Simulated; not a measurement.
# Ta₅HN: single-point calculation

- system: Ta₅HN (slab, 7 atoms in the cell)
- method: DFT, PBEsol, plane waves, PAW, spin-polarised

The structure derives from an entry of the Crystallography Open Database. Figures and captions count atoms from 1; the log counts them from 0 in places.

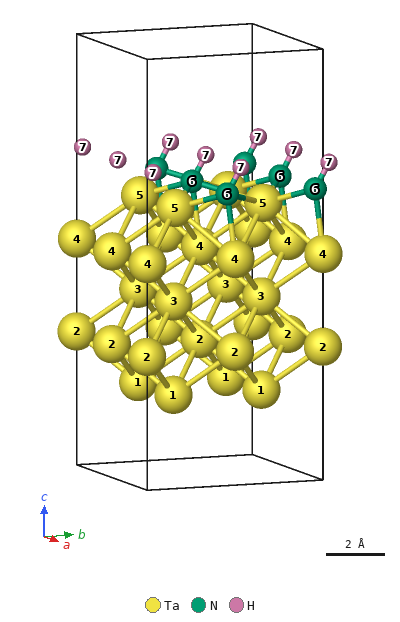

The structure (ball-and-stick view of the 2 × 2 repeat of the cell, with the vacuum cut short, seen slightly off an axis; atoms are numbered from 1 in the order of the input). An atom can appear more than once, as a periodic image.

## The input
```yaml
crystal:
  lattice:
    - [3.2805195245, 0.0, 0.0]
    - [0.0, 3.2805195245, 0.0]
    - [0.0, 0.0, 26.5610390491]
  atoms:
    - { symbol: Ta, position: [0.5, 0.5, 0.3200176012], spin: 0.2 }
    - { symbol: Ta, position: [0.0, 0.0, 0.3817719534], spin: 0.2 }
    - { symbol: Ta, position: [0.5000002767, 0.5010816227, 0.4429747538], spin: 0.2 }
    - { symbol: Ta, position: [-1.62869e-05, 0.004842698, 0.5039813586], spin: 0.2 }
    - { symbol: Ta, position: [0.4999048363, 0.5219768222, 0.5660547454], spin: 0.2 }
    - { symbol: "N", position: [-0.0001110151, 0.9117100132, 0.5902770951], spin: 0.2 }
    - { symbol: H, position: [-7.60356e-05, 1.0678069821, 0.6241745095], spin: 0.2 }
basis:
  ecutwfc: 420
kpoints:
  mp_grid: { grid: [9, 9, 1] }
hamiltonian:
  xc: pbesol
scf:
  occupations: { method: gaussian, width: 0.1 }
output:
  forces: true
  eigenvalues: true
efield:
  axis: 3
  dipole_correction: true
  ramp_width: 0.04
magnetization:
  spin_polarized: true
```

Command:
```bash
dft run input.yaml --threads 2 --pin off --max-ram 5120MiB --backend cpu --events-out ev --progress --plain --runs-dir out
```

## Output
```
Engine: dft, x86_64-unknown-linux-gnu
Pseudopotentials: kind: paw
Pseudopotential: Ta, paw, valence charge 13, recommended cutoff 420 eV (normal), Ta.paw
Pseudopotential: N, paw, valence charge 5, recommended cutoff 420 eV (normal), N.paw
Pseudopotential: H, paw, valence charge 1, recommended cutoff 420 eV (normal), H.paw
Functional definition: PBEsol
  exchange = pbesol_x
  correlation = pbesol_c
Crystal: 7 atoms, lattice volume = 285.845 Å³
Basis set: ecut = 420 eV, 5681 PW (Γ), exchange–correlation on 48×48×360 points (8 copies of the dense FFT grid, shifted against one another)
Bands: 44, of which v1, the nominal top of the filled ones, is band 36 counted from 1 (35 counted from 0)
Symmetry: 1 space group operations
k-points: 41 of 81 (time reversal used)
Non-local potential: Ta, projectors of the file, l = 0: 3, l = 1: 2, l = 2: 2, l = 3: 1
Non-local potential: N, projectors of the file, l = 0: 2, l = 1: 2, l = 2: 1
Non-local potential: H, projectors of the file, l = 0: 2, l = 1: 1
PAW form: soft (Blöchl's): semilocal exchange-correlation on the pseudo side does not see the compensation charge
PAW frozen core: Ta, regenerated for the run's functional, and the local potential with it (the file was generated under x = pbe(κ = 0.804, μ = 0.2195149727645171), c = pbe(β = 0.06672455060314922))
PAW frozen core: N, regenerated for the run's functional, and the local potential with it (the file was generated under x = pbe(κ = 0.804, μ = 0.2195149727645171), c = pbe(β = 0.06672455060314922))
PAW one-centre angular grid: Ta, 590 points (default); XC on 64 Gauss nodes
PAW one-centre angular grid: N, 110 points (default); XC on 64 Gauss nodes
PAW one-centre angular grid: H, 110 points (default); XC on 64 Gauss nodes
Initial density: superposition of atomic densities (neutral atoms: chi_scale 0, normalization atom)
Starting moments: Σ|m| = 1.4 μB on 7 of 7 sites
Initial wavefunctions: pseudopotential atomic-orbital guess
Functional: x = pbesol(κ = 0.804, μ = 0.12345679012345678), c = pbesol(β = 0.046)
SCF iter   1: F=—  HF=-49423.563941 eV  |F-HF|=—  |Δ(HF+E_count)|=         —  Δρ=2.30e-2 (↑2.24e-2 ↓2.30e-2)  dr2=5.07e1  dr2_m=7.86e-2  M=0.077 μB ∫|m|=0.091 μB  β_m=0.32  ethr=3.10e-3  p=-0.000 e·Å  D=-1.97e-9 V/Å  ΔV_dip=0.00 eV  dr2_dipole=3.04e-1  V_vac-E_F(+/−)=6.96/6.96 eV  ⟨swp⟩=9.3  Hψ=18731  notcnv=0
Mixer restart at iter 1: flushing history
efield: sawtooth ramp at fractional position 0.9521 (placed from the atoms, in the widest stretch of the axis that holds none; the zero of the levels goes with the place), width 0.0400; the density the first Hamiltonian is built on has a dipole p = -0.000 e·Å; the dipole correction subtracts the counter field D = -1.97e-9 V/Å, which shifts the + side's vacuum level by +0.00 eV against the − side's; the planar-averaged density in the ramp window peaks in size at 1.3e-6 e/Å³
preconditioner: auto → LDOS  [metal: Δε(μ)=0.040 eV  Ē_g=6.256 eV  σ=0.100 eV  W_gap=0.22  n_scr=54 (ndim 8)  ℏωp=12.2 eV  f_vac=0.576  D(μ)=2.14/eV (n_scr^D=8)]
spin=Collinear: LDOS preconditioning applied to the charge; magnetization (m = ρ↑ − ρ↓) channel mixes plain (no charge-response kernel on spin).
SCF iter   2: F=—  HF=-49423.639815 eV  |F-HF|=—  |Δ(HF+E_count)|=   7.59e-2  Δρ=1.23e-2 (↑1.23e-2 ↓1.22e-2)  dr2=6.49e0  dr2_m=3.67e-2  M=0.109 μB ∫|m|=0.113 μB  β_m=0.39  ethr=3.10e-3  p=0.060 e·Å  D=3.78e-2 V/Å  ΔV_dip=-1.00 eV  dr2_dipole=2.39e-3  V_vac-E_F(+/−)=3.91/4.92 eV  ⟨swp⟩=5.4  Hψ=8753  notcnv=0  defer=197
density mixer auto → msr1: a metal under ldos (density of states about μ 1.41 of a free-electron gas's, 54 screened modes)
SCF iter   3: F=—  HF=-49424.908884 eV  |F-HF|=—  |Δ(HF+E_count)|=    1.27e0  Δρ=6.44e-3 (↑6.44e-3 ↓5.93e-3)  dr2=7.55e-1  dr2_m=8.86e-3  M=0.065 μB ∫|m|=0.068 μB  β_m=0.57  ethr=3.10e-3  p=0.086 e·Å  D=5.42e-2 V/Å  ΔV_dip=-1.44 eV  dr2_dipole=3.54e-3  V_vac-E_F(+/−)=2.15/3.59 eV  ⟨swp⟩=5.3  Hψ=6438  notcnv=0  defer=203
SCF iter   4: F=—  HF=-49425.133872 eV  |F-HF|=—  |Δ(HF+E_count)|=   2.25e-1  Δρ=3.05e-3 (↑3.05e-3 ↓2.93e-3)  dr2=5.05e-1  dr2_m=1.52e-3  M=0.031 μB ∫|m|=0.033 μB  β_m=0.62  ethr=1.06e-3  p=0.081 e·Å  D=5.13e-2 V/Å  ΔV_dip=-1.36 eV  dr2_dipole=1.16e-2  V_vac-E_F(+/−)=2.90/4.26 eV  ⟨swp⟩=4.8  Hψ=6535  notcnv=0  defer=166
SCF iter   5: F=—  HF=-49425.157359 eV  |F-HF|=—  |Δ(HF+E_count)|=   2.35e-2  Δρ=1.23e-3 (↑1.22e-3 ↓1.23e-3)  dr2=1.15e-1  dr2_m=2.66e-4  M=0.016 μB ∫|m|=0.019 μB  β_m=0.69  ethr=7.11e-4  p=0.085 e·Å  D=5.37e-2 V/Å  ΔV_dip=-1.43 eV  dr2_dipole=4.92e-3  V_vac-E_F(+/−)=2.70/4.13 eV  ⟨swp⟩=1.1  Hψ=3679  notcnv=0  defer=166
SCF iter   6: F=—  HF=-49425.164422 eV  |F-HF|=—  |Δ(HF+E_count)|=   7.06e-3  Δρ=2.86e-4 (↑2.86e-4 ↓2.43e-4)  dr2=1.96e-3  dr2_m=1.91e-5  M=0.006 μB ∫|m|=0.008 μB  β_m=0.67  ethr=1.62e-4  p=0.091 e·Å  D=5.73e-2 V/Å  ΔV_dip=-1.52 eV  dr2_dipole=8.55e-5  V_vac-E_F(+/−)=2.50/4.03 eV  ⟨swp⟩=2.3  Hψ=4576  notcnv=0  defer=166
SCF iter   7: F=—  HF=-49425.164840 eV  |F-HF|=—  |Δ(HF+E_count)|=   4.18e-4  Δρ=7.31e-5 (↑5.76e-5 ↓7.31e-5)  dr2=1.36e-4  dr2_m=2.23e-6  M=0.003 μB ∫|m|=0.005 μB  β_m=0.73  ethr=2.77e-6  p=0.092 e·Å  D=5.82e-2 V/Å  ΔV_dip=-1.55 eV  dr2_dipole=1.36e-6  V_vac-E_F(+/−)=2.48/4.03 eV  ⟨swp⟩=2.7  Hψ=5373  notcnv=0  defer=166
SCF iter   8: F=—  HF=-49425.164869 eV  |F-HF|=—  |Δ(HF+E_count)|=   2.96e-5  Δρ=2.45e-5 (↑2.40e-5 ↓2.45e-5)  dr2=1.18e-5  dr2_m=4.19e-7  M=0.002 μB ∫|m|=0.003 μB  β_m=0.74  ethr=1.91e-7  p=0.092 e·Å  D=5.85e-2 V/Å  ΔV_dip=-1.55 eV  dr2_dipole=5.76e-7  V_vac-E_F(+/−)=2.49/4.04 eV  ⟨swp⟩=2.1  Hψ=4952  notcnv=0  defer=166
SCF iter   9: F=—  HF=-49425.164873 eV  |F-HF|=—  |Δ(HF+E_count)|=   3.85e-6  Δρ=8.34e-6 (↑8.34e-6 ↓8.10e-6)  dr2=1.40e-6  dr2_m=1.11e-7  M=0.001 μB ∫|m|=0.002 μB  β_m=0.75  ethr=1.66e-8  p=0.093 e·Å  D=5.86e-2 V/Å  ΔV_dip=-1.56 eV  dr2_dipole=8.84e-8  V_vac-E_F(+/−)=2.49/4.05 eV  ⟨swp⟩=2.7  Hψ=5918  notcnv=0  defer=166
SCF iter  10: F=—  HF=-49425.164874 eV  |F-HF|=—  |Δ(HF+E_count)|=   7.09e-7  Δρ=4.27e-6 (↑4.06e-6 ↓4.27e-6)  dr2=1.67e-7  dr2_m=3.56e-8  M=0.000 μB ∫|m|=0.001 μB  β_m=0.79  ethr=1.97e-9  p=0.093 e·Å  D=5.87e-2 V/Å  ΔV_dip=-1.56 eV  dr2_dipole=3.06e-9  V_vac-E_F(+/−)=2.49/4.05 eV  ⟨swp⟩=2.8  Hψ=6264  notcnv=0  defer=166
SCF iter  11: F=—  HF=-49425.164874 eV  |F-HF|=—  |Δ(HF+E_count)|=   1.63e-7  Δρ=2.07e-6 (↑1.83e-6 ↓2.07e-6)  dr2=1.80e-8  dr2_m=8.94e-9  M=0.000 μB ∫|m|=0.000 μB  β_m=0.86  ethr=2.35e-10  p=0.093 e·Å  D=5.87e-2 V/Å  ΔV_dip=-1.56 eV  dr2_dipole=3.87e-10  V_vac-E_F(+/−)=2.49/4.05 eV  ⟨swp⟩=2.5  Hψ=5727  notcnv=0  defer=166
SCF iter  12: F=—  HF=-49425.164874 eV  |F-HF|=—  |Δ(HF+E_count)|=   3.03e-8  Δρ=9.09e-7 (↑9.06e-7 ↓9.09e-7)  dr2=3.45e-9  dr2_m=1.74e-9  M=0.000 μB ∫|m|=0.000 μB  β_m=0.89  ethr=2.53e-11  p=0.093 e·Å  D=5.87e-2 V/Å  ΔV_dip=-1.56 eV  dr2_dipole=1.37e-10  V_vac-E_F(+/−)=2.49/4.05 eV  ⟨swp⟩=3.1  Hψ=6759  notcnv=0  defer=166
SCF iter  13: F=—  HF=-49425.164874 eV  |F-HF|=—  |Δ(HF+E_count)|=   7.05e-9  Δρ=3.35e-7 (↑3.35e-7 ↓3.21e-7)  dr2=9.21e-10  dr2_m=1.78e-10  M=0.000 μB ∫|m|=0.000 μB  β_m=0.85  ethr=4.86e-12  p=0.093 e·Å  D=5.87e-2 V/Å  ΔV_dip=-1.56 eV  dr2_dipole=4.33e-14  V_vac-E_F(+/−)=2.49/4.05 eV  ⟨swp⟩=3.3  Hψ=7399  notcnv=0  defer=166
SCF iter  14: F=-49425.164874 eV  HF=-49425.164874 eV  |F-HF|=9.46e-11  |Δ(HF+E_count)|=  9.60e-10  Δρ=6.45e-8 (↑5.72e-8 ↓6.45e-8)  dr2=4.14e-11  dr2_m=5.04e-12  M=0.000 μB ∫|m|=0.000 μB  ethr=1.30e-12  p=0.093 e·Å  D=5.87e-2 V/Å  ΔV_dip=-1.56 eV  dr2_dipole=6.84e-14  V_vac-E_F(+/−)=2.49/4.05 eV  ⟨swp⟩=20.2  Hψ=20526  notcnv=0
SCF 1 converged in 14 iterations: F = -49425.164874 eV  dr2 = 4.14e-11
  greatest PAW one-centre occupation: 1.000 electrons in one spin orbital (limit 2), on the Ta atom at site 1 (counted from 0), in its partial waves of l = 0
```

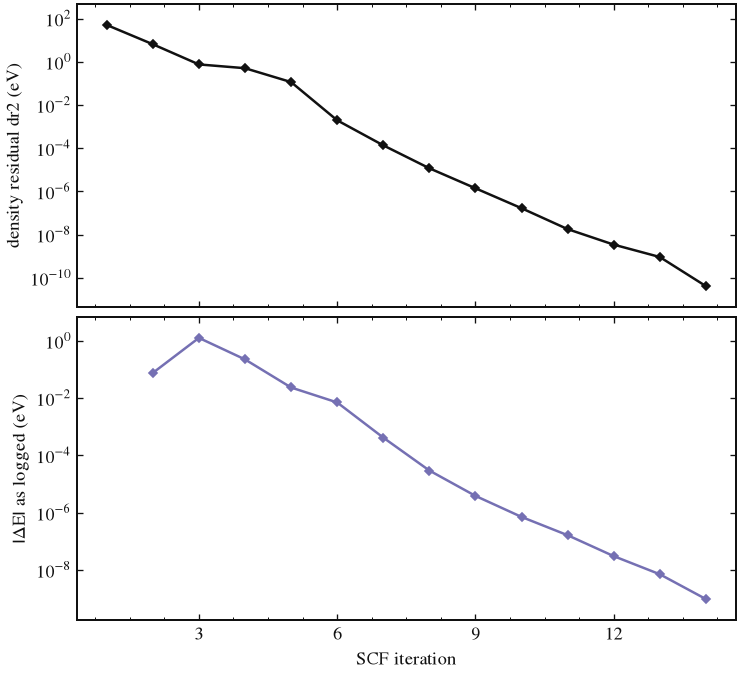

Convergence of the self-consistent field: density residual dr2 and size of the energy change against the SCF iteration. The residual falls at every step.

```
WARN: the starting moments were not kept: the SCF closed with an absolute magnetisation of 1.2e-5 μB, where they sum to 1.4 μB in size (7 sites). That is at most 0.1 of that sum. Measured as dr2_m measures the in/out step, that magnetisation stands 1.0e-11 eV from none, at or under the dr2_threshold of 1.0e-7 eV: it is no larger than a step whose dr2_m would equal this threshold. The system may hold no moment; this SCF shows only that its start led to no more than that. To try another start: raise the starting moments (crystal.atoms[].spin, magnetization.per_species, magnetization.initial_magnetization, or on a non-collinear deck that types none of these the spinor_matrix: blocks that start its atoms; where the total moment is fixed, keep their sum and leave initial_magnetization as it is; typed ones take the place of any that the run laid by itself, positive ones on a crystal's lanthanoids without a Hubbard term where scf.initial_density.shell_occupations: [] is typed) or, if the notice of its spin-set hold's release reads "site moments contracting" or "site moments show no strong build", lengthen the hold (scf.mixing.spin_hold: { on: { confirm: 4 } }). Each may lead to a state that holds a moment. A second SCF, from the converged charge density, with the starting moments and any scf.initial_density.shell_occupations laid on it anew, would have followed, and was not run: the deck does not ask for one (magnetization.retry_lost_moments is false, the default). To let it run, set magnetization.retry_lost_moments: true and run the deck again, where that key's refused combinations let it; where memory then withholds it, that run's warning says so.
SCF converged after 14 iterations
Magnetization: 0.0000 μB (35.5000 up, 35.5000 down)
Absolute magnetization: 0.0000 μB (∫|ρ↑−ρ↓|, with the PAW one-centre terms)
Spin contamination: 0.0000 ħ² per cell (⟨S²⟩ above its minimum at these occupations)
Per-site moments (μB) at R_I (Å): [(-3.075624685488158e-7, 1.1719179634243564), (-1.6594631631794713e-7, 1.1675922601898356), (-6.720115486625387e-7, 1.164251161344896), (-6.19336333077623e-7, 0.9538555191933101), (2.6339188841173045e-6, 0.8979661348711016), (-1.3264714697166044e-7, 0.42726243069309605), (7.777115467585653e-8, 0.42726243069309605)]
Free energy (F): -49425.164874 eV
Harris-Foulkes:  -49425.164874 eV  (|F-HF|=9.46e-11)
Internal energy: -49425.145106 eV  (E = F + TS)
E sigma→0 (E₀):  -49425.154990 eV
Entropy (-TS):   -0.019768 eV (-2.824 meV/atom)
Fermi energy:    4.259105 eV
Dipole field:    D = 0.058685 V/Å  (p = 0.092703 e·Å, saw-weighted, corrected)
Work function:   Φ+ = 2.4922 eV   Φ− = 4.0509 eV
Levels:          The Fermi level and band energies are counted from a zero that moves with the ramp; work functions are not
--- Per-component energies (eV) ---
  E_band       = -1519.064086
  E_kinetic    = 1968.906154
  E_local      = -87648.970443  (includes V_loc(G=0)·N_el)
  E_nonlocal   = 134.484815
  E_hartree    = 42860.190593
  E_xc         = -1148.931438
  E_vxc        = -1100.830784  (∫ρ·V_xc dr)
  E_paw        = -41485.166016  (= ΣΔE_a)
  E_vpaw       = -594.832620  (= ΣTr[D̂ρ^β])
  E_aug_tail   = -0.000432  (compensation charges beyond the density's cutoff)
  E_efield     = 0.002720  (sawtooth field / dipole correction)
  E_vefield    = 1.799311  (∫n·V_field dr)
  E_ewald      = 35893.242611
  E_core_change = 1.096331  (= ΣΔE_core)
  E_smearing   = -0.019768  (= −TS)
  E_closure    = -0.000000  (closes the sum)
  Σ components = -49425.164874   (vs F -49425.164874, Δ=0.00e0)
--- Forces (eV/Å), atoms counted from 1 ---
  atom   1  Ta     0.00003469    -0.01272174     1.39584969
  atom   2  Ta    -0.00003959     0.01193755    -1.39615054
  atom   3  Ta    -0.00007827    -0.00034901    -0.00442371
  atom   4  Ta    -0.00043597    -0.00329926     0.00858953
  atom   5  Ta     0.00014865    -0.00015544    -0.00326146
  atom   6  N      0.00049751     0.00021931     0.00011093
  atom   7  H     -0.00012704     0.00436755    -0.00071179
  max |Σ_I F_I| component: 2.64e-6 eV/Å
--- Band table (eV; the first three rows and the last of 82) ---
  k-point 0 ↑: bands = ["-64.1042", "-63.9264", "-62.9163", "-62.8761", "-62.6952", "-30.6820", "-30.6578", "-30.5276", "-30.5090", "-30.3166", "-30.3123", "-29.7204", "-29.5561", "-29.5482", "-29.5315", "-29.2937", "-29.2841", "-29.0664", "-28.9134", "-28.9038", "-13.0596", "-4.5687", "-3.0365", "-1.3067", "-0.7018", "0.0392", "0.3909", "0.5832", "0.7553", "1.5535", "2.8929", "4.1247", "4.1600", "4.3798", "4.5119", "4.7224", "4.7231", "4.8557", "4.9429", "5.3818", "5.5026", "5.7008", "6.0797", "6.5527"]
  k-point 1 ↑: bands = ["-64.1029", "-63.9251", "-62.9121", "-62.8754", "-62.6978", "-30.7167", "-30.6508", "-30.5318", "-30.5127", "-30.3442", "-30.3090", "-29.7202", "-29.6378", "-29.5396", "-29.4592", "-29.3242", "-29.2959", "-29.0333", "-28.9320", "-28.9233", "-12.9889", "-4.5290", "-2.8117", "-1.2683", "-0.7505", "-0.1281", "0.4678", "0.7151", "0.9464", "1.6759", "2.9009", "3.9762", "4.0750", "4.1488", "4.3659", "4.4961", "4.7416", "4.8554", "4.9845", "5.2146", "5.8978", "6.0820", "6.0919", "6.6484"]
  k-point 2 ↑: bands = ["-64.0996", "-63.9220", "-62.9009", "-62.8737", "-62.7050", "-30.8030", "-30.6331", "-30.5423", "-30.5250", "-30.4203", "-30.2898", "-29.7582", "-29.7062", "-29.4918", "-29.4369", "-29.3595", "-29.3014", "-28.9948", "-28.9849", "-28.9533", "-12.8059", "-4.4837", "-2.2115", "-1.4557", "-0.5556", "-0.5159", "0.5856", "0.9036", "1.4837", "2.2563", "3.0878", "3.5458", "3.6754", "3.8175", "4.2218", "4.2447", "4.5052", "5.1136", "5.2494", "5.3757", "5.7250", "5.9558", "6.5213", "6.7422"]
  k-point 40 ↓: bands = ["-64.0920", "-63.9151", "-62.8757", "-62.8693", "-62.7206", "-30.9579", "-30.6677", "-30.5553", "-30.5513", "-30.5286", "-30.2826", "-29.8770", "-29.7676", "-29.5352", "-29.3899", "-29.3331", "-29.3100", "-29.1020", "-28.9894", "-28.9745", "-12.4657", "-3.8167", "-2.7453", "-0.8439", "0.0003", "0.2583", "0.7497", "1.1638", "2.3605", "2.5779", "2.7956", "2.9019", "3.1943", "3.6956", "3.8032", "4.3885", "4.5424", "4.8600", "5.4433", "5.5811", "6.2067", "6.5145", "6.8115", "7.2945"]
```

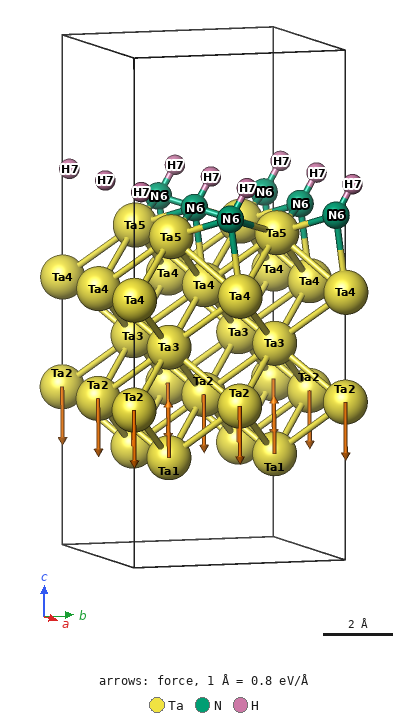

Forces on the atoms as orange arrows (ball-and-stick view of the 2 × 2 repeat of the cell, with the vacuum cut short, seen slightly off an axis; atoms are numbered from 1 in the order of the input); the smallest are left out. The largest act on Ta1, Ta2 (1.40 eV/Å). The geometry is not a stationary point of this energy.

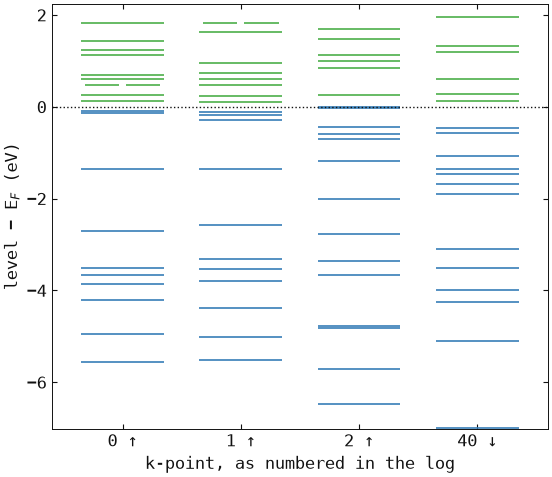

Kohn–Sham levels near the Fermi level (dotted) at the few k-points that the log prints; levels within 0.02 eV of each other stand side by side. The system is metallic on the full mesh.

## Summary

```tsv
quantity	value
outcome	converged
electrons treated	71
free energy	−49425.1649 eV
Fermi energy	4.259 eV
gap on the k-point mesh	none (metallic)
net moment of the cell	0.00 μB
integrated absolute moment	0.00 μB
largest force (length of the vector)	1.396 eV/Å
hardware	2 threads of AMD EPYC (Zen 5), 32 GiB of memory available, shared host
wall time	24 s (CPU time 47 s)
peak memory	1 GiB
```

## Remarks

Settings chosen away from the usual ones: magnetization set to {"spin_polarized": true}. Warnings of the run: some starting moments were not kept. Spin–orbit coupling is left out, which matters for Ta.
